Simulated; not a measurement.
# FeAs2 (Lollingite): spin-orbit coupling beyond the local functionals

How far does spin-orbit coupling move the gap of FeAs2 (Lollingite)?

Calculated with an electronic-structure code; density functionals with and without spin-orbit coupling, plane waves, PAW.

**Experimental background.**

- Gap 200 meV: transport activation gap from resistivity above 200 K; electrical resistivity, thermal activation fit; bulk crystal (single crystal grown by chemical vapor transport) (“Highly Dispersive Electron Relaxation and Colossal Thermoelectricity in the Correlated Semiconductor FeSb2”, 2013, arxiv:1309.3048).

## 1. Set-up

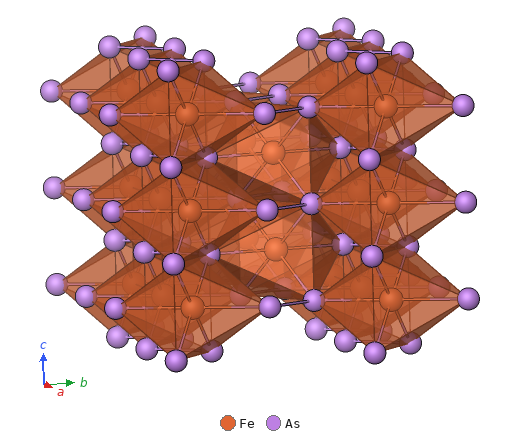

The cell as given, slightly off an axis (iron orange, arsenic purple). 2×1×2 cells are drawn. Some periodic images of atoms are drawn too.

The cell and positions come from the Crystallography Open Database and are kept as given unless a step says otherwise. The default PAW set here is soft_2. Its files were made with PBE.

## 2. HSE06, 2×2×4 mesh

This step: DFT, HSE06, plane waves, PAW.

Contents of input.yaml:

```yaml
crystal:
  lattice:
    - [5.3012, 0.0, 0.0]
    - [0.0, 5.9858, 0.0]
    - [0.0, 0.0, 2.8822]
  atoms:
    - { symbol: Fe, position: [0.0, 0.0, 0.0] }
    - { symbol: Fe, position: [0.5, 0.5, 0.5] }
    - { symbol: As, position: [0.1763, 0.3624, 0.0] }
    - { symbol: As, position: [0.8237, 0.6376, 0.0] }
    - { symbol: As, position: [0.6763, 0.1376, 0.5] }
    - { symbol: As, position: [0.3237, 0.8624, 0.5] }
kpoints:
  mp_grid: { grid: [2, 2, 4] }
  band_path:
    path:
      - [0.0, 0.0, 0.0]
      - [0.5, 0.0, 0.0]
      - [0.5, 0.5, 0.0]
      - [0.0, 0.5, 0.0]
      - [0.0, 0.0, 0.5]
      - [0.5, 0.0, 0.5]
      - [0.5, 0.5, 0.5]
      - [0.0, 0.5, 0.5]
      - [0.0, 0.5, 0.2]
      - [0.0, 0.0, 0.3]
      - [0.0, 0.25, 0.25]
    npoints: 1
hamiltonian:
  xc: hse06
scf:
  occupations: { method: fixed }
  n_extra_bands: 6
output:
  eigenvalues: true
  write_density: true
  write_potential: true
  elf: true
  volumetric_format: npy
```

Started as:

```sh
> dft run input.yaml --threads 3 --pin off --max-ram 92160MiB --backend cuda --events-out ev --progress --plain --runs-dir out --devices 1 --max-vram 13GiB
```

Numbers of over 12 decimals in the logs are rounded to 6 here.

Log:

```text
scf.n_extra_bands = 6 over 46 filled bands (N_el = 92.0): the run solves 52 bands
exact exchange: scf.exx.singularity resolves to wigner_seitz, which cuts the screened interaction at the faces of the exchange supercell's Wigner-Seitz cell, so that each pair interacts once, at the shortest of its separations (the periodic images that this leaves out come, for a point-like exchange hole, to about 0.002 eV on a filled level). The cut falls within the interaction's reach, and what an exchange supercel [...]
GPUs: using 1 of 1 available (devices: 1).
Engine: dft, x86_64-unknown-linux-gnu
Pseudopotentials: kind: paw
Pseudopotential: Fe, paw, valence charge 16, recommended cutoff 420 eV (normal), Fe.paw
Pseudopotential: As, paw, valence charge 15, recommended cutoff 420 eV (normal), As.paw
Functional definition: HSE06
  parameter a = 0.25
  parameter omega = 0.11/bohr
  exchange = pbe_x - a*pbe_x_sr(omega) + a*exact_x_sr(omega)
  correlation = pbe_c
davidson cushion auto → on  (no smearing: the cushion is to keep the highest requested band from converging to the state above it; pin scf.eigensolver.cushion to override)
device memory: the entry about to start is reckoned to put 1.8 GiB on a device that reports 40.5 GiB free (of which the cap on the GPU budget leaves the run 13.0 GiB)
GPU FFT provider: cuFFT
GPU libraries: cuBLAS 13.8.2, cuFFT 12.4.0, cuSOLVER 12.3.4
Crystal: 6 atoms, lattice volume = 91.458 Å³
Basis set: ecut = 420 eV, 1781 PW (Γ)
Bands: 52, of which v1, the nominal top of the filled ones, is band 46 counted from 1 (45 counted from 0)
Symmetry: 8 space group operations
Space group: Pnnm (ITA 58), of the structure as read, at distance tolerance 4.5e-5 Å
k-points: 12 of 16
Non-local potential: Fe, projectors of the file, l = 0: 3, l = 1: 2, l = 2: 3, l = 3: 1
Non-local potential: As, projectors of the file, l = 0: 2, l = 1: 2, l = 2: 3, l = 3: 1
PAW form: soft (Blöchl's): semilocal exchange-correlation on the pseudo side does not see the compensation charge
PAW frozen core: Fe, regenerated for the run's functional, and the local potential with it (the file was generated under x = pbe(κ = 0.804, μ = 0.219515), c = pbe(β = 0.066725))
PAW frozen core: As, regenerated for the run's functional, and the local potential with it (the file was generated under x = pbe(κ = 0.804, μ = 0.219515), c = pbe(β = 0.066725))
PAW one-centre angular grid: Fe, 590 points (default); XC on 64 Gauss nodes
PAW one-centre angular grid: As, 590 points (default); XC on 64 Gauss nodes
Initial density: superposition of atomic densities (neutral atoms: chi_scale 0, normalization atom), corrected by the library's trained network
Initial wavefunctions: pseudopotential atomic-orbital guess
GPU buffer pool allocated for 32400 grid points (all kernels)
[...]
SCF iter   1: F=—  HF=-28386.895360 eV  |F-HF|=—  |Δ(HF+E_count)|=         —  Δρ=6.59e-4  dr2=3.79e-4  ethr=9.58e-6  ⟨swp⟩=3.0  Hψ=1483  notcnv=0
preconditioner: auto → none  [insulator: Δε(μ)=1.321 eV  Ē_g=8.043 eV  n_scr=38 (ndim 8)  ℏωp=23.3 eV  f_vac=0.000]
SCF iter   2: F=—  HF=-28386.895624 eV  |F-HF|=—  |Δ(HF+E_count)|=   2.64e-4  Δρ=1.55e-3  dr2=2.29e-3  ethr=4.00e-7  ⟨swp⟩=4.0  Hψ=1860  notcnv=0
iter 3 solved again at ethr=3.40e-9 eV; its pass at ethr=4.00e-7 eV (dr2=3.13e-6 eV) is discarded
SCF iter   3: F=—  HF=-28386.895360 eV  |F-HF|=—  |Δ(HF+E_count)|=   2.64e-4  Δρ=1.07e-4  dr2=3.30e-6  ethr=3.40e-9  ⟨swp⟩=3.8  Hψ=3302  notcnv=0
SCF iter   4: F=—  HF=-28386.895359 eV  |F-HF|=—  |Δ(HF+E_count)|=   5.28e-7  Δρ=3.99e-5  dr2=8.38e-7  ethr=3.40e-9  ⟨swp⟩=3.2  Hψ=1418  notcnv=0  defer=2
SCF iter   5: F=-28386.895359 eV  HF=-28386.895359 eV  |F-HF|=2.09e-8  |Δ(HF+E_count)|=   1.30e-7  Δρ=4.50e-6  dr2=1.93e-8  ethr=8.91e-10  ⟨swp⟩=3.1  Hψ=1413  notcnv=0  defer=4
SCF 3 converged in 5 iterations: F = -28386.895359 eV  dr2 = 1.93e-8
hybrid outer 2: dexx = +2.005e-5 eV, tail = 9.80e-7 eV, Δε = 2.18e-2 eV (about 9.19e-4 eV left of the loop's levels)
the search or the solves at the SCF's close seem to have found levels that the self-consistency loop had missed (the run counts 1). By its estimate they hold under 1e-12 electrons; where the run keeps them, the occupations were computed again with them
device memory: the entry about to start is reckoned to put 0.7 GiB on a device that reports 64.5 GiB free (of which the cap on the GPU budget leaves the run 13.0 GiB)
NSCF: frozen V_eff on 11 k-points
hybrid SCF converged: 2 outer / 12 inner (+5 warm-up), last move |dexx| = 2.01e-5 eV, tail = 9.80e-7 eV
Stability not checked: this state was not tested for a lower state beside it, because the functional holds exact exchange (a hybrid, or Hartree-Fock), whose exchange loop this test does not read (fock_operator; see scf.lower_state_search)
Free energy (F): -28386.895362 eV
Frozen-core exchange: fock
Harris-Foulkes:  -28386.895362 eV  (|F-HF|=2.09e-8)
Internal energy: -28386.895362 eV  (E = F + TS)
E sigma→0 (E₀):  -28386.895362 eV
Fermi energy:    13.860476 eV
--- Per-component energies (eV) ---
  E_band       = -1470.980164
  E_kinetic    = 1125.424929
  E_local      = -10498.404283  (includes V_loc(G=0)·N_el)
  E_nonlocal   = -2252.036757
  E_hartree    = 5361.484588
  E_xc         = -449.089008
  E_vxc        = -501.555973  (∫ρ·V_xc dr)
  E_exx        = -391.458963  (= α·E_x^exact, valence–valence)
  E_paw        = -9787.492345  (= ΣΔE_a)
  E_vpaw       = 715.535761  (= ΣTr[D̂ρ^β])
  E_aug_tail   = 0.001630  (compensation charges beyond the density's cutoff)
  E_ewald      = -11491.876738
  E_core_change = -3.448415  (= ΣΔE_core)
  E_smearing   = -0.000000  (= −TS)
  E_closure    = -0.000000  (closes the sum)
  Σ components = -28386.895362   (vs F -28386.895362, Δ=0.00e0)
--- Band table (eV; the first three rows and the last of 12) ---
  k-point 0: bands = [... 42 lower, 12.8630, 12.9067, 13.1010, 13.4022, 16.6526, 17.3678, 19.2179, 19.8638, ... 2 higher]
  k-point 1: bands = [... 42 lower, 12.5742, 12.8424, 12.8492, 13.2929, 15.1868, 15.9686, 16.7198, 17.0507, ... 2 higher]
  k-point 2: bands = [... 42 lower, 12.3835, 12.3835, 13.0261, 13.0261, 15.6942, 15.6942, 17.1938, 17.1938, ... 2 higher]
  k-point 11: bands = [... 42 lower, 12.3659, 12.3659, 13.8605, 13.8605, 15.8992, 15.8992, 17.6984, 17.6984, ... 2 higher]
```

Elapsed: 22 s, on 1 × NVIDIA H100 80GB HBM3 (shared by 6 runs) with 3 threads of AMD EPYC 7R13 (Zen 3), shared host; peak memory 1.2 GiB.

The column dr2 measures how far the density is from self-consistency, as an energy; F and HF (Harris–Foulkes) agree once it is small.

Numbers from this step:

```yaml
gap: 1.326 eV
valence_top_at: R
conduction_bottom_at: k = (0.000, 0.000, 0.250)
least_direct_gap: 1.683 eV
exact_exchange_fraction: 0.25
```

The gap is indirect, with the least direct gap 0.36 eV higher.

## 3. HSE06+SOC, 2×2×4 mesh

Spin-orbit coupling can split or shift the edges; a non-collinear run measures by how much.

This step: DFT, HSE06 with spin-orbit coupling, plane waves, PAW.

Changes to input.yaml since step 2:

```diff
@@ -31,4 +31,7 @@
 scf:
-  occupations: { method: fixed }
-  n_extra_bands: 6
+  occupations: { method: fermi_dirac, width: 0.02 }
+  n_extra_bands: 12
+magnetization:
+  noncollinear: true
+  spin_orbit: true
 output:
```

Log:

```text
[...]
GPUs: using 1 of 1 available (devices: 1).
[...]
non-collinear run that drives no moment, with spin-orbit: no starting moment large enough to seed its density (crystal.atoms[].spin), no starting occupations that ask for one, no magnetisation constraint and no magnetic field, so the semilocal B_xc is pinned to zero
[...]
GPU FFT provider: cuFFT
GPU libraries: cuBLAS 13.8.2, cuFFT 12.4.0, cuSOLVER 12.3.4
Crystal: 6 atoms, lattice volume = 91.458 Å³
Basis set: ecut = 420 eV, 1781 PW (Γ)
Bands: 104, of which v1, the nominal top of the filled ones, is band 92 counted from 1 (91 counted from 0)
Symmetry: 8 space group operations + 8 with time reversal
[...]
k-points: 12 of 16
Projection manifold: j_resolved (fully-relativistic pseudo-atomic orbitals)
[...]
GPU buffer pool allocated for 32400 grid points (all kernels)
[...]
SCF iter   1: F=—  HF=-28397.777602 eV  |F-HF|=—  |Δ(HF+E_count)|=         —  Δρ=2.99e-1  dr2=1.05e2  dr2_m=0.00e0 (ungated)  ethr=1.00e-1  |M|=0.00e0 ∫|m|=0.00e0 μB  |m|>n=0.0e0 m-floor=0.0e0 τ_xc=0.0e0  β_m=0.30  ⟨swp⟩=3.5  Hψ=4058  notcnv=0
[...]
SCF iter   2: F=—  HF=-28433.202991 eV  |F-HF|=—  |Δ(HF+E_count)|=    3.54e1  Δρ=6.44e-1  dr2=4.09e2  dr2_m=0.00e0 (ungated)  ethr=1.00e-1  |M|=0.00e0 ∫|m|=0.00e0 μB  |m|>n=0.0e0 m-floor=0.0e0 τ_xc=0.0e0  β_m=0.20  ⟨swp⟩=5.9  Hψ=3450  notcnv=0  recentre
[...]
spin=Noncollinear: Kerker preconditioning applied to the charge; magnetization (m_x, m_y, m_z) channels mix plain (no charge-response kernel on spin).
[...]
SCF iter  11: F=-28387.885972 eV  HF=-28387.885976 eV  |F-HF|=4.07e-6  |Δ(HF+E_count)|=   2.97e-6  Δρ=7.34e-5  dr2=3.40e-6  dr2_m=0.00e0 (ungated)  ethr=2.56e-7  |M|=0.00e0 ∫|m|=0.00e0 μB  |m|>n=0.0e0 m-floor=0.0e0 τ_xc=0.0e0  ⟨swp⟩=3.8  Hψ=2858  notcnv=0
SCF 1 stopped early in 11 iterations: F = -28387.885972 eV  dr2 = 3.40e-6
[...]
GPU FFT provider: cuFFT
GPU libraries: cuBLAS 13.8.2, cuFFT 12.4.0, cuSOLVER 12.3.4
Projection manifold: j_resolved (fully-relativistic pseudo-atomic orbitals)
[...]
GPU buffer pool allocated for 32400 grid points (all kernels)
[...]
Frozen-core exchange: fock
SCF iter   1: F=—  HF=-28383.464923 eV  |F-HF|=—  |Δ(HF+E_count)|=         —  Δρ=1.59e-2  dr2=8.90e-2  dr2_m=0.00e0 (ungated)  ethr=3.70e-8  |M|=0.00e0 ∫|m|=0.00e0 μB  |m|>n=0.0e0 m-floor=0.0e0 τ_xc=0.0e0  β_m=0.30  ⟨swp⟩=7.8  Hψ=6793  notcnv=0
[...]
SCF iter   9: F=-28383.631871 eV  HF=-28383.631946 eV  |F-HF|=7.53e-5  |Δ(HF+E_count)|=   1.11e-3  Δρ=5.75e-4  dr2=9.50e-5  dr2_m=0.00e0 (ungated)  ethr=1.65e-8  |M|=0.00e0 ∫|m|=0.00e0 μB  |m|>n=0.0e0 m-floor=0.0e0 τ_xc=0.0e0  ⟨swp⟩=6.0  Hψ=5654  notcnv=0
SCF 2 stopped early in 9 iterations: F = -28383.631871 eV  dr2 = 9.50e-5
[...]
hybrid outer 1: dexx = +3.755e-1 eV, tail = 1.81e-3 eV
GPU FFT provider: cuFFT
GPU libraries: cuBLAS 13.8.2, cuFFT 12.4.0, cuSOLVER 12.3.4
Projection manifold: j_resolved (fully-relativistic pseudo-atomic orbitals)
GPU buffer pool allocated for 32400 grid points (all kernels)
[...]
Frozen-core exchange: fock
SCF iter   1: F=—  HF=-28383.634316 eV  |F-HF|=—  |Δ(HF+E_count)|=         —  Δρ=2.06e-4  dr2=1.52e-5  dr2_m=0.00e0 (ungated)  ethr=9.86e-6  |M|=0.00e0 ∫|m|=0.00e0 μB  |m|>n=0.0e0 m-floor=0.0e0 τ_xc=0.0e0  β_m=0.30  ⟨swp⟩=4.1  Hψ=2758  notcnv=0
[...]
SCF iter   7: F=-28383.634357 eV  HF=-28383.634357 eV  |F-HF|=3.06e-9  |Δ(HF+E_count)|=   1.47e-8  Δρ=2.37e-6  dr2=6.09e-9  dr2_m=0.00e0 (ungated)  ethr=5.28e-12 (applied; sched 2.71e-12)  |M|=0.00e0 ∫|m|=0.00e0 μB  |m|>n=0.0e0 m-floor=0.0e0 τ_xc=0.0e0  ⟨swp⟩=4.8  Hψ=5932  notcnv=0  defer=1
SCF 3 converged in 7 iterations: F = -28383.634357 eV  dr2 = 6.09e-9
[...]
GPU FFT provider: cuFFT
GPU libraries: cuBLAS 13.8.2, cuFFT 12.4.0, cuSOLVER 12.3.4
Projection manifold: j_resolved (fully-relativistic pseudo-atomic orbitals)
GPU buffer pool allocated for 32400 grid points (all kernels)
[...]
Frozen-core exchange: fock
[...]
SCF 4 converged in 2 iterations: F = -28383.634361 eV  dr2 = 2.35e-8
[...]
NSCF: frozen V_eff on 11 k-points
[...]
Magnetization: |M| = 0.0000 μB,  M = (+0.0000, +0.0000, +0.0000) μB
Absolute magnetization: 0.0000 μB (∫|m|)
  site 0: m = (+0.0000, +0.0000, +0.0000) μB, |m| = 0.0000 μB  (R = 0.97 Å)
  site 1: m = (+0.0000, +0.0000, +0.0000) μB, |m| = 0.0000 μB  (R = 0.97 Å)
  site 2: m = (+0.0000, +0.0000, +0.0000) μB, |m| = 0.0000 μB  (R = 0.97 Å)
  site 3: m = (+0.0000, +0.0000, +0.0000) μB, |m| = 0.0000 μB  (R = 0.97 Å)
  site 4: m = (+0.0000, +0.0000, +0.0000) μB, |m| = 0.0000 μB  (R = 0.97 Å)
  site 5: m = (+0.0000, +0.0000, +0.0000) μB, |m| = 0.0000 μB  (R = 0.97 Å)
Free energy (F): -28383.634361 eV
Frozen-core exchange: fock
[...]
Internal energy: -28383.634361 eV  (E = F + TS)
E sigma→0 (E₀):  -28383.634361 eV
Fermi energy:    14.525885 eV
[...]
--- Band table (eV; the first three rows and the last of 12) ---
  k-point 0: bands = [... 88 lower, 13.1344, 13.1344, 13.4299, 13.4299, 16.6559, 16.6559, 17.3659, 17.3659, ... 8 higher]
  k-point 1: bands = [... 88 lower, 12.8635, 12.8635, 13.3134, 13.3134, 15.1934, 15.1934, 15.9619, 15.9619, ... 8 higher]
  k-point 2: bands = [... 88 lower, 13.0335, 13.0335, 13.0335, 13.0335, 15.6890, 15.6890, 15.6890, 15.6890, ... 8 higher]
  k-point 11: bands = [... 88 lower, 13.8584, 13.8584, 13.8584, 13.8584, 15.9028, 15.9028, 15.9028, 15.9028, ... 8 higher]
```

Elapsed: 93 s, on 1 × NVIDIA H100 80GB HBM3 (shared by 6 runs) with 3 threads; peak memory 1.8 GiB; 2.9 min of CPU time.

Numbers from this step:

* gap: 1.335 eV
* valence top at: R
* conduction bottom at: k = (0.000, 0.000, 0.250)
* least direct gap: 1.683 eV
* exact-exchange fraction: 0.25

The gap stands +0.01 eV against HSE06.

## 4. Together

Times are wall times on 1 × NVIDIA H100 80GB HBM3 (shared by 6 runs) with 3 threads of AMD EPYC 7R13 (Zen 3), shared host, good to a factor of about two.

```csv
level,gap (eV),with coupling (eV),change (eV),time,with coupling
HSE06,1.33,1.33,+0.01,22 s,93 s
```

## 5. Outcome

```
HSE06     : 1.33 eV
HSE06+SOC : 1.33 eV
```

**Reading.** Spin-orbit coupling changes the gap by +0.01 eV and the least direct gap by −0.0001 eV. Against experiment, by HSE06+SOC: the gap of 1.33 eV lies +1.13 eV from the measured 200 meV (transport, 2013). The lattice is static and excitons are left out. The runs have no spin polarisation. For a closed low-spin shell that is the natural state; where a d or f shell is open it is a constraint, and the gap is then not the crystal's own.

[Paths, hosts, dates, memory and timing lines, banners, echoed tables and standing remarks are left out of the program output.]

[Logs are printed without paths, hosts, clocks, repeated set-up lines and the standing remarks that a program may print on its own settings, such as how far it seeks lower states.]

[Runs of the session that timed out or met a known fault of the program may be left out.]

[Cells called generated may have been cut or substituted from an entry of the Crystallography Open Database or the Materials Project.]

[Hosts, paths, dates, database ids (printed as entryN), source tags and the programs' standing remarks are cut or masked in the printed files.]
